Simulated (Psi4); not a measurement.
**H2O (water): r2SCAN/cc-pVQZ-DK (sfX2C, sweep point 3)**

What is the vertical singlet–triplet gap of H2O (water) at r2SCAN/cc-pVQZ-DK (sfX2C, sweep point 3)? 

The results are computed with Psi4 1.11.

**Experimental background.**

The water molecule has been measured as vapour, isolated in solid neon, and enclosed singly in $\mathrm{C_{60}}$, where the cage alters its properties.

Infrared absorption of solid $\mathrm{H_2O@C_{60}}$ at 5 K puts the bending fundamental $\nu_2$ at $1569.2\ \mathrm{cm^{-1}}$ for ortho and $1571.0\ \mathrm{cm^{-1}}$ for para water, and the symmetric stretch $\nu_1$ at $3573.2$ and $3573.7\ \mathrm{cm^{-1}}$ respectively [2]. The antisymmetric stretch $\nu_3$, an average of two rovibrational lines, is $3659.6\ \mathrm{cm^{-1}}$ [2]. Combination bands lie at $5205.2$ ($\nu_2+\nu_3$), $6716.6$ ($2\nu_2+\nu_3$, 10 K) and $7065.8\ \mathrm{cm^{-1}}$ ($\nu_1+\nu_3$) [2]. The overtones $2\nu_2$, $3105.5\ \mathrm{cm^{-1}}$ at 10 K, and $2\nu_1$, $7027.0\ \mathrm{cm^{-1}}$, are estimates from para lines less their rotational energy [2]. Relative to free water, the cage lowers the bend and its overtone by 1.6% and the other frequencies by about 2.4% [2]. In solid neon at 6.5 K, a water band in the bending region appears at $1595.9\ \mathrm{cm^{-1}}$ [3]. Anharmonicity places the fundamentals of free water below its harmonic wavenumbers, by roughly $180\ \mathrm{cm^{-1}}$ for the stretches and $50\ \mathrm{cm^{-1}}$ for the bend, and the cage shift is additional.

The caged molecule also absorbs at $110\ \mathrm{cm^{-1}}$ through quantised motion of its centre of mass [2]. Fitted ground-state rotational constants, which absorb translation–rotation coupling, are $A=24.15\pm0.17$, $B=15.3\pm0.8$ and $C=8.48\pm0.07\ \mathrm{cm^{-1}}$ [2]. The dipole moment is $0.50\pm0.05$ D from infrared intensities, against $0.51\pm0.05$ D from earlier dielectric measurements [2]. Both are about a quarter of the free-molecule value, a reduction ascribed to the opposing dipole induced in the cage [2].

For $\mathrm{H_2{}^{17}O}$ vapour at 0.1–0.3 Pa, Lamb-dip spectroscopy gives $216698971.73\pm0.02$ MHz for the $1_{11}\leftarrow0_{00}$ line of the $(200)\leftarrow(000)$ overtone, with hyperfine structure removed [4]. This is a single rovibrational line, not the band origin. The $^{17}\mathrm{O}$ quadrupole coupling constants in the excited (200) state are $\chi_{aa}=-8.86\pm0.09$ and $\chi_{bb}=-1.86\pm0.14$ MHz, with $3\sigma$ uncertainties [4].

Electron impact gives an appearance energy of $12.6\pm0.5$ eV for $\mathrm{H_2O^+}$, measured on residual water from a copper carboxylate sample [5]. Emission from excited $\mathrm{H_2O^+}$ in high bending levels begins at $15.8\pm0.3$ eV, compared with an earlier $15.0\pm0.5$ eV [1]; these are not lowest ionisation energies.

Dissociation to $\mathrm{OH}(A\,^2\Sigma^+)$ has an emission threshold of $9.4\pm0.3$ eV, just above the thermochemical minimum, while an earlier measurement gave $9.0\pm0.3$ eV [1]. The two agree within their uncertainties. Balmer-$\alpha$ emission from the hydrogen fragment starts at $17.74\pm0.3$ eV, and emission from $\mathrm{OH^+}(A\,^3\Pi)$ at about $23.0\pm0.3$ eV [1]. The latter exceeds its thermochemical minimum by more than 1 eV, so it is better read as an onset of detectable emission than as a reaction energy.

Sources

[1] "Diagnostics of collisions between electrons and water molecules in near-ultraviolet and visible wavelengths" (2019, arXiv:1909.08878)
[2] "Infrared spectroscopy of endohedral water in C$_{60}$" (2021, arXiv:2102.06389)
[3] "Separate silicate and carbonaceous solids formed from mixed atomic and molecular species diffusing in neon ice" (2020, arXiv:2002.10728)
[4] "Hyperfine-Resolved Near-Infrared Spectra of H217O" (2021, doi:10.1021/acs.jpca.1c05681)
[5] "Electron interaction with copper(II) carboxylate compounds" (2018, doi:10.3762/bjnano.9.38)

This is context; the session makes no direct comparison.

### 1 The structure to begin with

H2O has 3 atoms, charge 0, and is taken as a singlet. SMILES: `O`. The coordinates come from a PBE0-D4/def2-TZVP relaxation.

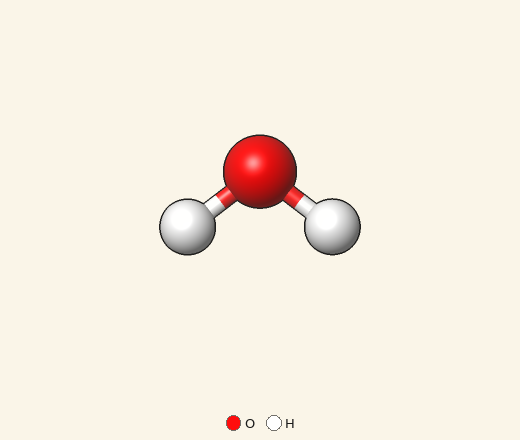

The structure, seen from a chosen angle (oxygen red, hydrogen white).

### 2 The energy at r2SCAN/cc-pVQZ-DK (sfX2C, sweep point 3)

File input.in:

```
memory 1600 MB

molecule m {
  0 1
  O     -0.302700     0.200200    -0.140600
  H      0.466500     0.548400     0.315300
  H     -0.163800    -0.748600    -0.174700
  symmetry c1
}

set reference rks
set puream true
set scf_type pk
set dft_radial_points 99
set dft_spherical_points 590
set relativistic x2c

energy("r2scan/cc-pVQZ-DK")
print_variables()
```

The run is started by

```console
$ psi4 -n 1 input.in input.out
```

input.out:

```text
[...]
  Running in c1 symmetry.
[...]
  Nuclear repulsion =    9.171300754468179
[...]
  Multiplicity = 1
[...]
  Nalpha       = 5
  Nbeta        = 5
[...]
    Number of basis functions: 115
[...]
    WARNING: The X2C and Dirac Hamiltonians have substatially different eigenvalues!
             This is probably caused by the recontraction of the basis set.
[...]
   @RKS iter   1:   -76.29238920250022   -1.66064e-01   6.50773e-03 ADIIS/DIIS
[...]
   @RKS iter   7:   -76.47851234790066   -2.27753e-09   1.32993e-07 DIIS
[...]
    Orbital Energies [Eh]
    ---------------------
    Doubly Occupied:
       1A    -18.960183     2A     -0.974853     3A     -0.495507
       4A     -0.350652     5A     -0.272880
[...]
  @RKS Final Energy:   -76.47851234790066
   => Energetics <=
    Nuclear Repulsion Energy =              9.1713007544681791
    One-Electron Energy =                -123.1552168520361192
    Two-Electron Energy =                  46.8195364563436129
    DFT Exchange-Correlation Energy =      -9.3141327066763342
    Empirical Dispersion Energy =           0.0000000000000000
    VV10 Nonlocal Energy =                  0.0000000000000000
    Total Energy =                        -76.4785123479006614
[...]
 Multipole Moments:
 ------------------------------------------------------------------------------------
     Multipole            Electronic (a.u.)      Nuclear  (a.u.)        Total (a.u.)
 ------------------------------------------------------------------------------------
 L = 1.  Multiply by 2.5417464519 to convert [e a0] to [Debye]
 Dipole X            :         -0.2005343            0.8318109            0.6312767
 Dipole Y            :          0.1211137           -0.5024246           -0.3813109
 Dipole Z            :         -0.0000000           -0.0000000           -0.0000000
 Magnitude           :                                                    0.7375014
[...]
```

It took 27 s on 1 thread of AMD EPYC 7R43 (Zen 3), shared host; peak memory 0.71 GiB.

### 3 The triplet, same level

File h2o.inp:

```
memory 1600 mb

molecule m {
  0 3
  O     -0.302700     0.200200    -0.140600
  H      0.466500     0.548400     0.315300
  H     -0.163800    -0.748600    -0.174700
  units angstrom
  symmetry c1
}

set globals {
  basis                cc-pVQZ-DK
  reference            uks
  puream               true
  scf_type             pk
  dft_radial_points    99
  dft_spherical_points 590
  maxiter              150
  relativistic         x2c
}

result, w = energy("r2scan", return_wfn=True)
```

The run is started by

```console
$ psi4 h2o.inp h2o.out -n 1
```

h2o.out:

```text
[...]
  Running in c1 symmetry.
[...]
  Nuclear repulsion =    9.171300754468179
[...]
  Multiplicity = 3
[...]
  Nalpha       = 6
  Nbeta        = 4
[...]
    Number of basis functions: 115
[...]
    WARNING: The X2C and Dirac Hamiltonians have substatially different eigenvalues!
             This is probably caused by the recontraction of the basis set.
[...]
   @UKS iter   1:   -76.18417554079423   -5.78501e-02   2.73523e-03 DIIS/ADIIS
[...]
   @UKS iter   7:   -76.21504340972248   -3.57225e-08   1.65856e-07 DIIS
[...]
   @S^2 Observed:                2.003455754E+00
[...]
    Orbital Energies [Eh]
    ---------------------
    Alpha Occupied:
       1A    -19.192600     2A     -1.182681     3A     -0.655850
       4A     -0.539981     5A     -0.532267     6A     -0.093041
    Alpha Virtual:
       7A     -0.011581     8A      0.214620     9A      0.238641
      10A      0.246884    11A      0.295567    12A      0.392006
      13A      0.394133    14A      0.422121    15A      0.497293
      16A      0.576907    17A      0.730307    18A      0.868922
      19A      0.912819    20A      1.119040    21A      1.143104
      22A      1.148015    23A      1.151241    24A      1.259269
      25A      1.353553    26A      1.574165    27A      1.819164
[...]
  @UKS Final Energy:   -76.21504340972248
   => Energetics <=
    Nuclear Repulsion Energy =              9.1713007544681791
    One-Electron Energy =                -121.2521190021781479
    Two-Electron Energy =                  45.0557478916473428
    DFT Exchange-Correlation Energy =      -9.1899730536598518
    Empirical Dispersion Energy =           0.0000000000000000
    VV10 Nonlocal Energy =                  0.0000000000000000
    Total Energy =                        -76.2150434097224831
[...]
 Multipole Moments:
 ------------------------------------------------------------------------------------
     Multipole            Electronic (a.u.)      Nuclear  (a.u.)        Total (a.u.)
 ------------------------------------------------------------------------------------
 L = 1.  Multiply by 2.5417464519 to convert [e a0] to [Debye]
 Dipole X            :         -1.0651107            0.8318109           -0.2332998
 Dipole Y            :          0.6431750           -0.5024246            0.1407504
 Dipole Z            :          0.0000000           -0.0000000            0.0000000
 Magnitude           :                                                    0.2724692
[...]
```

Wall time 38 s (1 thread of AMD EPYC 7R43 (Zen 3), shared host); peak memory 0.72 GiB.

### 4 Outcome

At r2SCAN/cc-pVQZ-DK (sfX2C, sweep point 3):

| quantity | value |
| --- | --- |
| singlet: total energy | -76.47851 Eh |
| singlet: dipole moment | 1.87 D |
| singlet: HOMO energy | -7.43 eV |
| singlet: LUMO energy | 0.79 eV |
| singlet: HOMO–LUMO gap | 8.22 eV |
| triplet: total energy | -76.21504 Eh |
| triplet: dipole moment | 0.69 D |
| triplet: HOMO energy (highest over α and β) | -2.53 eV |
| triplet: ⟨S²⟩ | 2.003 |
| vertical energy of the triplet above the singlet | 7.169 eV |

**Reading.** At this shape the triplet lies 7.17 eV (165 kcal/mol) above the singlet.
